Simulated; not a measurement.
# KCdCO3F (P-6m2): G0W0 against the exchange fraction of its start, part 2 of 2

How do the start's gap and the G0W0 gap of KCdCO3F (P-6m2) follow the exact-exchange fraction?

G0W0 on a series of starts, plane waves, PAW. Known limits of the many-body steps: not at the basis limit; d shell near the gap, gap tends to lie low; no spin-orbit coupling.

So far. Step 5 (Start PBE with 20 % screened exact exchange): Against the run with 6×6×6 mesh, 421 empty bands, screening to 150 eV, PAW set soft_1 files on PBE with 15 % screened exact exchange, the gap moves by +0.20 eV, while the start moved by +0.37 eV.

## Step 6: Start PBE with 30 % screened exact exchange

This step: G0W0 on PBE with a share 0.3 of screened exact exchange (omega 0.2078 1/A), plane waves, PAW; PAW set soft_1.

input.yaml reads:

```yaml
crystal:
  lattice:
    - [5.1324, 0.0, 0.0]
    - [-2.5662, 4.4447887824, 0.0]
    - [0.0, 0.0, 4.4324]
  atoms:
    - { symbol: K, position: [0.0, 0.0, 0.0] }
    - { symbol: Cd, position: [0.6666666667, 0.3333333333, 0.5] }
    - { symbol: C, position: [0.3333333333, 0.6666666667, 0.5] }
    - { symbol: O, position: [0.1878970915, 0.3757941831, 0.5] }
    - { symbol: O, position: [0.1878970915, 0.8121029085, 0.5] }
    - { symbol: O, position: [0.6242058169, 0.8121029085, 0.5] }
    - { symbol: F, position: [0.6666666667, 0.3333333333, 0.0] }
kpoints:
  mp_grid: { grid: [6, 6, 6] }
hamiltonian:
  xc:
    exchange: pbe
    correlation: pbe
    exx: { coeff: 0.3, omega: 0.2078 }
  pseudopotentials: { kind: paw, paw: { folder: soft_1 } }
scf:
  occupations: { method: fixed }
gw:
  n_empty_bands: 421
  ecut_chi: 150.0
  qp_bands: [v2, c2]
  qp_kpoints: band_edges
  screening: { model: contour_deformation }
```

Run with:

```console
$ dft run input.yaml --threads 2 --pin off --max-ram 92160MiB --backend cuda --events-out ev --progress --plain --runs-dir out --devices 1 --max-vram 13GiB
```

Numbers of over 12 decimals in the logs are rounded to 6 here.

Log:

```text
GPUs: using 1 of 1 available (devices: 1).
[...]
GPU FFT provider: cuFFT
GPU libraries: cuBLAS 13.8.2, cuFFT 12.4.0, cuSOLVER 12.3.4
Crystal: 7 atoms, lattice volume = 101.114 Å³
Basis set: ecut = 420 eV, 1977 PW (Γ)
Bands: 36, of which v1, the nominal top of the filled ones, is band 29 counted from 1 (28 counted from 0)
Symmetry: 12 space group operations
[...]
k-points: 28 of 216 (time reversal used)
[...]
1    30      7.8934    -8.3903    -3.4950   -12.6046  0.8770     8.6151     8.6126  root
     1    31     11.6159   -10.1928    -3.8214   -15.2763  0.8410    12.8889    12.8780  root
[...]
27    28      2.1252   -25.2888     3.4996   -21.2341  0.8080     1.5673     1.5701  root
    27    29      2.9966   -27.0024     3.8011   -22.7373  0.8085     2.5306     2.5327  root
    27    30     11.7036   -11.9378    -3.8158   -16.8795  0.8410    12.8404    12.8295  root
    27    31     12.0081   -11.1347    -3.7137   -16.1980  0.8333    13.3712    13.3577  root
[key lines of the parts left out:]
Free energy (F): -12560.520081 eV
Fermi energy:    3.461872 eV
```

The job ended after 3.5 min (1 × NVIDIA H100 80GB HBM3 (shared by 6 runs) with 2 threads of AMD EPYC 7R13 (Zen 3), shared host; peak memory 3.4 GiB; 4.8 min of CPU time).

This step gave:

```
bands summed                                 : 450
RPA ε∞ on this mesh (eigenvalues)            : 1.998, 2.325, 2.325
plane waves in the screening matrix          : 405
G0W0 gap on the mesh                         : 5.084 eV
k of the valence top                         : 0, 0, -0.5
k of the conduction bottom                   : 0, 0, 0
starting gap on the mesh                     : 4.013 eV
least direct G0W0 gap on the computed points : 5.091 eV
```

Against the run with 6×6×6 mesh, 421 empty bands, screening to 150 eV, PAW set soft_1 files on PBE with 20 % screened exact exchange, the gap moves by +0.38 eV, while the start moved by +0.75 eV.

## Step 7: Start PBE with 35 % screened exact exchange

This step: G0W0 on PBE with a share 0.35 of screened exact exchange (omega 0.2078 1/A), plane waves, PAW; PAW set soft_1.

input.yaml: that of step 6 with these lines changed.

```diff
@@ -19,3 +19,3 @@
     correlation: pbe
-    exx: { coeff: 0.3, omega: 0.2078 }
+    exx: { coeff: 0.35, omega: 0.2078 }
   pseudopotentials: { kind: paw, paw: { folder: soft_1 } }
```

Log:

```text
GPUs: using 1 of 1 available (devices: 1).
[...]
GPU FFT provider: cuFFT
GPU libraries: cuBLAS 13.8.2, cuFFT 12.4.0, cuSOLVER 12.3.4
Crystal: 7 atoms, lattice volume = 101.114 Å³
Basis set: ecut = 420 eV, 1977 PW (Γ)
Bands: 36, of which v1, the nominal top of the filled ones, is band 29 counted from 1 (28 counted from 0)
Symmetry: 12 space group operations
[...]
k-points: 28 of 216 (time reversal used)
[...]
1    30      8.0164    -8.2414    -3.4552   -12.3698  0.8820     8.6915     8.6896  root
     1    31     11.7696   -10.0818    -3.7545   -15.0171  0.8475    12.9588    12.9503  root
[...]
27    28      1.8752   -25.2997     3.4010   -21.4982  0.8152     1.4733     1.4746  root
    27    29      2.7302   -27.0254     3.7053   -23.0228  0.8157     2.4322     2.4329  root
    27    30     11.8679   -11.7682    -3.7564   -16.5784  0.8481    12.9303    12.9218  root
    27    31     12.1645   -10.9963    -3.6302   -15.8908  0.8404    13.4394    13.4289  root
[key lines of the parts left out:]
Free energy (F): -12561.344977 eV
Fermi energy:    3.198612 eV
```

Elapsed: 3.3 min, on 1 × NVIDIA H100 80GB HBM3 (shared by 6 runs) with 2 threads; peak memory 3.4 GiB.

Numbers from this step:

```
bands summed                                 : 450
RPA ε∞ on this mesh (eigenvalues)            : 1.958, 2.263, 2.263
plane waves in the screening matrix          : 405
G0W0 gap on the mesh                         : 5.262 eV
k of the valence top                         : 0, 0, -0.5
k of the conduction bottom                   : 0, 0, 0
starting gap on the mesh                     : 4.399 eV
least direct G0W0 gap on the computed points : 5.268 eV
```

Against the run with 6×6×6 mesh, 421 empty bands, screening to 150 eV, PAW set soft_1 files on PBE with 30 % screened exact exchange, the gap moves by +0.18 eV, while the start moved by +0.39 eV.

## Step 8: The series

All with 6×6×6 mesh, 421 empty bands, screening to 150 eV, PAW set soft_1 files. The hybrids mix exact exchange into PBE, at short range alone; the row at zero is PBE. Times are wall times on 1 × NVIDIA H100 80GB HBM3 (shared by 6 runs) with 2 threads of AMD EPYC 7R13 (Zen 3), shared host, good to a factor of about two.

| exact-exchange fraction | starting gap (eV) | G0W0 gap (eV) | shift (eV) | mean RPA ε∞ | time |
| --- | --- | --- | --- | --- | --- |
| 0 | 1.83 | 3.87 | +2.03 | 2.70 | 2 min |
| 0.05 | 2.18 | 4.09 | +1.91 | 2.59 | 2.6 min |
| 0.15 | 2.89 | 4.51 | +1.62 | 2.42 | 2.9 min |
| 0.2 | 3.26 | 4.71 | +1.45 | 2.34 | 3 min |
| 0.3 | 4.01 | 5.08 | +1.07 | 2.22 | 3.5 min |
| 0.35 | 4.40 | 5.26 | +0.86 | 2.16 | 3.3 min |

The parts of the quasiparticle energy at the two band edges (eV; QP = start + Σx + Σc − Vxc):

```
                                  run               edge  start      Σx     Σc     Vxc     Z    QP
                                  PBE        valence top   4.97  -27.08   4.56  -21.33  0.75  3.78
                                  PBE  conduction bottom   6.80   -8.75  -3.74  -13.33  0.84  7.64
PBE with 35 % screened exact exchange        valence top   3.20  -27.15   3.76  -23.15  0.81  2.96
PBE with 35 % screened exact exchange  conduction bottom   7.60   -7.81  -3.48  -11.91  0.88  8.23
```

For a hybrid start, Vxc holds its share of exact exchange.

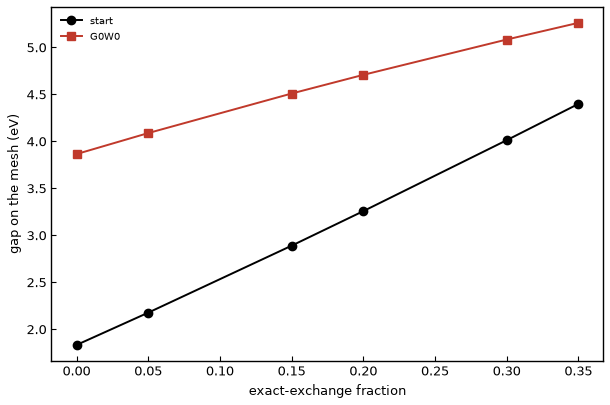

Starting and G0W0 gaps against the exact-exchange fraction.

## Step 9: Summary of results

```
PBE                                   : start 1.83 eV, G0W0 3.87 eV
PBE with 5 % screened exact exchange  : start 2.18 eV, G0W0 4.09 eV
PBE with 15 % screened exact exchange : start 2.89 eV, G0W0 4.51 eV
PBE with 20 % screened exact exchange : start 3.26 eV, G0W0 4.71 eV
PBE with 30 % screened exact exchange : start 4.01 eV, G0W0 5.08 eV
PBE with 35 % screened exact exchange : start 4.40 eV, G0W0 5.26 eV
known limits                          : not at the basis limit; d shell near the gap, gap tends to lie low; no spin-orbit coupling
```

In words: From 0 to 0.35 the starting gap changes by +2.57 eV and the G0W0 gap by +1.40 eV, while the mean ε∞ goes from 2.70 to 2.16. The correction stays positive over the whole series, so no start here reproduces itself. Bands and cutoff are finite, so the gap is not at the basis limit. The miss can reach some tenths of an eV and take either sign; the mesh is an error of its own. A d shell, filled or nearly so, lies near the gap. One-shot GW converges very slowly in bands there, not always from below, and on a semilocal start the gap tends to come out low; starts rich in exact exchange can overshoot instead. The many-body steps are scalar-relativistic: spin-orbit coupling is not in them.

[Paths, hosts, dates, memory and timing lines, banners, echoed tables and standing remarks are left out of the program output.]

[Logs are printed without paths, hosts, clocks, repeated set-up lines and the standing remarks that a program may print on its own settings, such as how far it seeks lower states.]

[Runs of the session that timed out or met a known fault of the program may be left out.]

[Cells called generated may have been cut or substituted from an entry of the Crystallography Open Database or the Materials Project.]

[Hosts, paths, dates, database ids (printed as entryN), source tags and the programs' standing remarks are cut or masked in the printed files.]
